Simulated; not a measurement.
# Geometry relaxation, with input and output: BH₃O

BH₃O, computed with RKS PBE0-D4/def2-TZVP.

Figures and captions count atoms from 1; the log counts them from 0 in places.

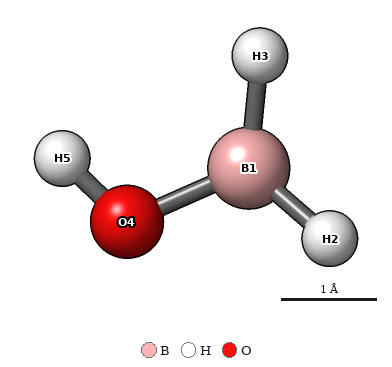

**Figure 1.** The starting structure (ball-and-stick view, seen at a tilt; atoms are numbered from 1 in the order of the input). Bond lengths as drawn: B–H 1.21 Å, B–O 1.40 Å and H–O 0.96 Å.

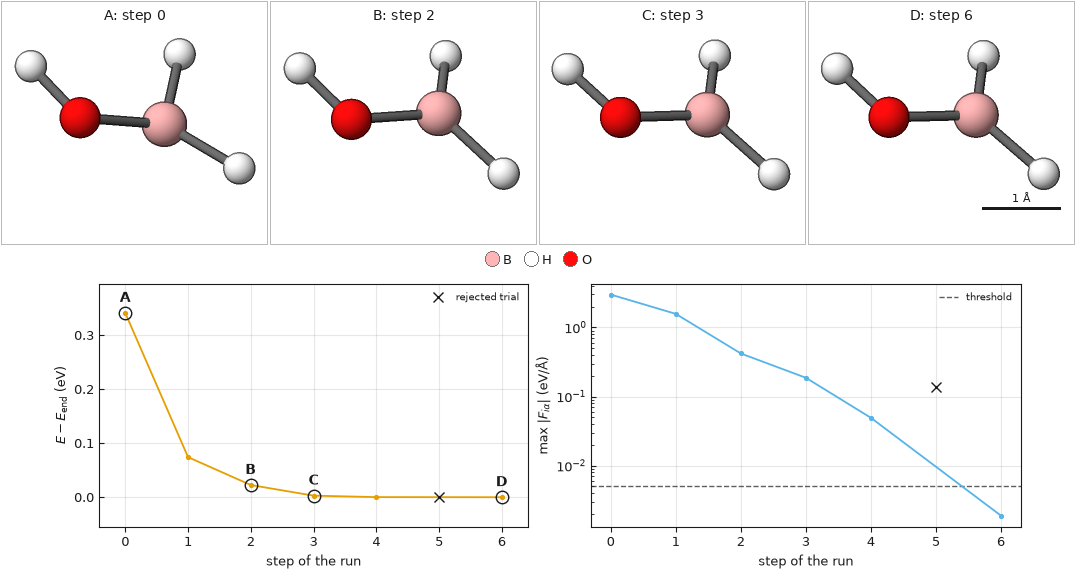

**Figure 2.** Frames of the relaxation (ball-and-stick view, seen at a tilt) above the curves, on which the letters mark them (the first geometry is step 0 here and step 1 in the log).

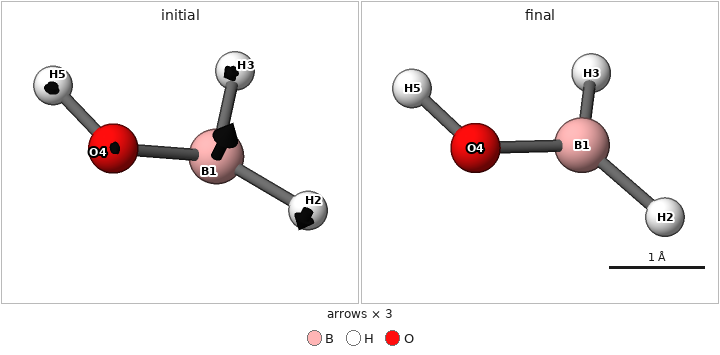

**Figure 3.** Before (left) and after (right) the relaxation, at one scale (ball-and-stick view, seen at a tilt). The black arrows give the displacements, magnified 3 times. The largest move after the best rigid fit is that of B1, 0.18 Å. Largest moves by element: B 0.18 Å, H 0.09 Å, O 0.03 Å. Among the contacts that change: B1–O4 1.401 → 1.348 Å, B1–H2 1.210 → 1.196 Å. Among the angles that change: H2–B1–H3 117.7° → 122.6°, H2–B1–O4 114.1° → 116.8°. Over 6 geometry steps the energy falls by 0.341 eV. Largest force component: 3 eV/Å at the start, 0.0019 eV/Å at the end. The line search rejected the trial step at point 5 (counted from 0) and went back. (Atoms are counted from 1 in the order of the input.)

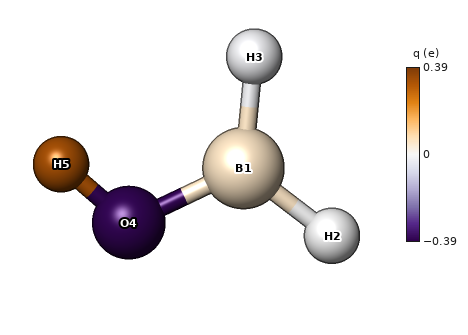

**Figure 4.** Mulliken charges, as the colour of each atom (ball-and-stick view, seen at a tilt; atoms are numbered from 1 in the order of the input; Mulliken charges depend strongly on the basis). By element: B +0.06, H −0.01 to +0.33 and O −0.38 e.

The input that produced these results follows, with the program's output.

### Input file
```yaml
crystal:
  periodic: [false, false, false]
  atoms:
    - {symbol: B, position_ang: [0.234406, 1.184939, 0.086210]}
    - {symbol: H, position_ang: [-0.724168, 1.327439, -0.638876]}
    - {symbol: H, position_ang: [0.067160, 1.329374, 1.275243]}
    - {symbol: O, position_ang: [1.448800, 1.581791, -0.487831]}
    - {symbol: H, position_ang: [2.132037, 1.708188, 0.171546]}
basis:
  gaussian: {orbitals: def2-TZVP}
hamiltonian: {xc: pbe0, dispersion: d4}
relax: {f_tol: 0.005, max_steps: 200}
```

Command:
```bash
dft run in.yaml --threads 4 --pin off --events-out ev --progress --plain --max-ram 9574MiB
```

### Log
```
Functional definition: PBE0
  name "PBE0"
  cite "Adamo & Barone, J. Chem. Phys. 110, 6158 (1999) doi:10.1063/1.478522"
  cite "Perdew, Burke & Ernzerhof, Phys. Rev. Lett. 77, 3865 (1996) doi:10.1103/PhysRevLett.77.3865"
  parent pbe
  parameter a = 0.25
  parameter kappa = 0.804
  parameter beta = 0.06672455060314922
  exchange = (1 - a)*pbe_x(kappa = kappa, mu = beta*pi^2/3) + a*exact_x
  correlation = pbe_c(beta = beta)
452 factors; their error is unknown
mean field evaluation 1: about -2766.9995 eV, gradient 4.6e1 eV
mean field evaluation 2: about -2760.2590 eV, gradient 7.6e1 eV
mean field evaluation 4: about -2770.4886 eV, gradient 1.7e0 eV
mean field evaluation 8: about -2770.4956 eV, gradient 2.6e-2 eV
mean field evaluation 16: about -2770.4959 eV, gradient 5.3e-5 eV
mean field -2770.49590359 eV, -101.8138465473 hartree, gradient 5.3e-5 eV, S^2 0.000000; 0 other end points of the search recorded, 0 dependent functions left out
the calculation of the forces begins
reference -2770.49592852 eV, -101.8138474634 hartree; 8, 8 occupied and 72, 72 virtual orbitals, 452 factors
relax step   1: F+E_penalty+E_count = -2770.52234710 eV  Δ(F+E_penalty+E_count) = +0.000e0 eV  max|allowed force component| = 2.990e0 eV/Å  Δτ_max = 0.0000 Å  (24 SCF iters, accepted)
these checks for a lower state are left out or cut short: starts, cluster_reference, orbital_swaps, neighbouring_geometries, increment
452 factors; their error is unknown
mean field -2770.76278265 eV, -101.8236541720 hartree, gradient 2.0e-5 eV, S^2 0.000000; 0 other end points of the search recorded, 0 dependent functions left out
the calculation of the forces begins
reference -2770.76280763 eV, -101.8236550897 hartree; 8, 8 occupied and 72, 72 virtual orbitals, 452 factors
relax step   2: F+E_penalty+E_count = -2770.78924361 eV  Δ(F+E_penalty+E_count) = -2.669e-1 eV  max|allowed force component| = 1.573e0 eV/Å  Δτ_max = 0.1949 Å  (33 SCF iters, accepted)
these checks for a lower state are left out or cut short: starts, cluster_reference, orbital_swaps, neighbouring_geometries, increment
452 factors; their error is unknown
mean field -2770.81446304 eV, -101.8255533912 hartree, gradient 1.9e-5 eV, S^2 0.000000; 0 other end points of the search recorded, 0 dependent functions left out
the calculation of the forces begins
reference -2770.81448791 eV, -101.8255543053 hartree; 8, 8 occupied and 72, 72 virtual orbitals, 452 factors
relax step   3: F+E_penalty+E_count = -2770.84088021 eV  Δ(F+E_penalty+E_count) = -5.164e-2 eV  max|allowed force component| = 4.203e-1 eV/Å  Δτ_max = 0.0584 Å  (26 SCF iters, accepted)
these checks for a lower state are left out or cut short: starts, cluster_reference, orbital_swaps, neighbouring_geometries, increment
452 factors; their error is unknown
mean field evaluation 32: about -2770.8028 eV, gradient 3.3e0 eV
mean field -2770.83411360 eV, -101.8262755358 hartree, gradient 1.8e-5 eV, S^2 0.000000; 0 other end points of the search recorded, 0 dependent functions left out
the calculation of the forces begins
reference -2770.83413846 eV, -101.8262764495 hartree; 8, 8 occupied and 72, 72 virtual orbitals, 452 factors
relax step   4: F+E_penalty+E_count = -2770.86054164 eV  Δ(F+E_penalty+E_count) = -1.966e-2 eV  max|allowed force component| = 1.870e-1 eV/Å  Δτ_max = 0.0410 Å  (26 SCF iters, accepted)
these checks for a lower state are left out or cut short: starts, cluster_reference, orbital_swaps, neighbouring_geometries, increment
452 factors; their error is unknown
mean field -2770.83680639 eV, -101.8263744942 hartree, gradient 1.8e-5 eV, S^2 0.000000; 0 other end points of the search recorded, 0 dependent functions left out
the calculation of the forces begins
reference -2770.83683111 eV, -101.8263754026 hartree; 8, 8 occupied and 72, 72 virtual orbitals, 452 factors
relax step   5: F+E_penalty+E_count = -2770.86324156 eV  Δ(F+E_penalty+E_count) = -2.700e-3 eV  max|allowed force component| = 4.927e-2 eV/Å  Δτ_max = 0.0177 Å  (27 SCF iters, accepted)
these checks for a lower state are left out or cut short: starts, cluster_reference, orbital_swaps, neighbouring_geometries, increment
452 factors; their error is unknown
mean field -2770.83656901 eV, -101.8263657706 hartree, gradient 1.7e-5 eV, S^2 0.000000; 0 other end points of the search recorded, 0 dependent functions left out
the calculation of the forces begins
reference -2770.83659373 eV, -101.8263666790 hartree; 8, 8 occupied and 72, 72 virtual orbitals, 452 factors
relax step   6: F+E_penalty+E_count = -2770.86299784 eV  Δ(F+E_penalty+E_count) = +2.437e-4 eV  max|allowed force component| = 1.360e-1 eV/Å  Δτ_max = 0.0097 Å  (27 SCF iters, rejected (line search))
these checks for a lower state are left out or cut short: starts, cluster_reference, orbital_swaps, neighbouring_geometries, increment
452 factors; their error is unknown
mean field -2770.83703950 eV, -101.8263830609 hartree, gradient 1.8e-5 eV, S^2 0.000000; 0 other end points of the search recorded, 0 dependent functions left out
the calculation of the forces begins
reference -2770.83706424 eV, -101.8263839699 hartree; 8, 8 occupied and 72, 72 virtual orbitals, 452 factors
relax step   7: F+E_penalty+E_count = -2770.86347176 eV  Δ(F+E_penalty+E_count) = -2.302e-4 eV  max|allowed force component| = 1.890e-3 eV/Å  Δτ_max = 0.0048 Å  (27 SCF iters, accepted)
452 factors; their error is unknown
mean field evaluation 64: about -2770.8370 eV, gradient 3.5e-3 eV
mean field -2770.83703950 eV, -101.8263830609 hartree, gradient 1.8e-5 eV, S^2 0.000000; 1 other end points of the search recorded, 0 dependent functions left out
the calculation of the forces begins
reference -2770.83706424 eV, -101.8263839699 hartree; 8, 8 occupied and 72, 72 virtual orbitals, 452 factors
Total energy: -2770.86349650 eV, -101.8273553376 hartree
Atom 0 at     0.216085     1.359478     0.086386 Å, force    -0.001890    -0.000259    -0.000083 eV/Å
Atom 1 at    -0.710771     1.247511    -0.661214 Å, force    -0.000686    -0.000089    -0.000715 eV/Å
Atom 2 at     0.097345     1.282015     1.279826 Å, force     0.000498     0.000045     0.000421 eV/Å
Atom 3 at     1.423224     1.580264    -0.470758 Å, force     0.001417     0.000149     0.001354 eV/Å
Atom 4 at     2.132352     1.662464     0.172052 Å, force     0.000662     0.000154    -0.000977 eV/Å
Dipole moment:     0.227252     0.024487     0.243862 e Å
```

### Trajectory as extended XYZ (Å, eV, eV/Å), 7 frames, from step=1 to step=7
```
5
Properties=species:S:1:pos:R:3:forces:R:3 step=1 energy=-2770.52235
B     0.2344    1.1849    0.0862    0.8582   2.9905  -0.7003
H    -0.7242    1.3274   -0.6389    0.2804  -0.9261  -0.0429
H     0.0672    1.3294    1.2752    0.2931  -0.8582  -0.0307
O     1.4488    1.5818   -0.4878   -1.5787  -1.1568   0.6600
H     2.1320    1.7082    0.1715    0.1470  -0.0494   0.1139
5
Properties=species:S:1:pos:R:3:forces:R:3 step=2 energy=-2770.78924
B     0.2059    1.3776    0.0930    0.9357  -0.3516  -0.6331
H    -0.7364    1.2554   -0.6805    0.5102   0.1309   0.4505
H     0.0935    1.2644    1.3105    0.0606   0.2558  -0.5941
O     1.4593    1.5359   -0.4900   -1.5726   0.1142   0.7986
H     2.1359    1.6983    0.1732    0.0661  -0.1492  -0.0218
5
Properties=species:S:1:pos:R:3:forces:R:3 step=3 energy=-2770.84088
B     0.2102    1.3711    0.1074   -0.2012  -0.3477  -0.0802
H    -0.6785    1.2629   -0.6819   -0.2621  -0.0037   0.1516
H     0.0896    1.2671    1.3012   -0.0292   0.1580  -0.0765
O     1.4078    1.5402   -0.4675    0.4203   0.3186  -0.0678
H     2.1291    1.6905    0.1472    0.0722  -0.1252   0.0729
5
Properties=species:S:1:pos:R:3:forces:R:3 step=4 energy=-2770.86054
B     0.2120    1.3565    0.0967    0.0872   0.0527  -0.1700
H    -0.7002    1.2504   -0.6737   -0.0352  -0.0216   0.1337
H     0.0921    1.2812    1.2932    0.0037  -0.0062  -0.0930
O     1.4168    1.5800   -0.4715    0.0386  -0.0147   0.1870
H     2.1374    1.6637    0.1616   -0.0944  -0.0102  -0.0577
5
Properties=species:S:1:pos:R:3:forces:R:3 step=5 energy=-2770.86324
B     0.2182    1.3598    0.0860   -0.0493  -0.0062  -0.0254
H    -0.7100    1.2476   -0.6592   -0.0097  -0.0013  -0.0122
H     0.0978    1.2822    1.2788    0.0183   0.0023   0.0116
O     1.4240    1.5804   -0.4737    0.0017  -0.0015   0.0401
H     2.1282    1.6618    0.1744    0.0390   0.0066  -0.0140
5
Properties=species:S:1:pos:R:3:forces:R:3 step=6 energy=-2770.86300 accepted=F
B     0.2146    1.3593    0.0849    0.0354  -0.0010   0.1360
H    -0.7118    1.2474   -0.6619   -0.0051   0.0003  -0.0222
H     0.0959    1.2817    1.2813   -0.0086   0.0017  -0.0638
O     1.4235    1.5801   -0.4670   -0.0560  -0.0025  -0.1337
H     2.1361    1.6632    0.1691    0.0342   0.0014   0.0837
5
Properties=species:S:1:pos:R:3:forces:R:3 step=7 energy=-2770.86347
B     0.2161    1.3595    0.0864   -0.0019  -0.0003  -0.0001
H    -0.7108    1.2475   -0.6612   -0.0007  -0.0001  -0.0007
H     0.0973    1.2820    1.2798    0.0005   0.0000   0.0004
O     1.4232    1.5803   -0.4708    0.0014   0.0001   0.0014
H     2.1324    1.6625    0.1721    0.0007   0.0002  -0.0010
```

### Results in brief

- outcome: converged
- total energy: −2770.8635 eV
- mean-field energy: −2770.8371 eV
- dispersion energy: −0.0264 eV
- SCF solution under orbital rotations: stable
- largest force (length of the vector) at the end: 0.002 eV/Å
- dipole moment: 1.61 D
- hardware: 4 threads of Arm Neoverse V1, 23 GiB of memory available, shared host
- wall time: 2.7 s (CPU time 9 s)
- peak memory: 0.48 GiB
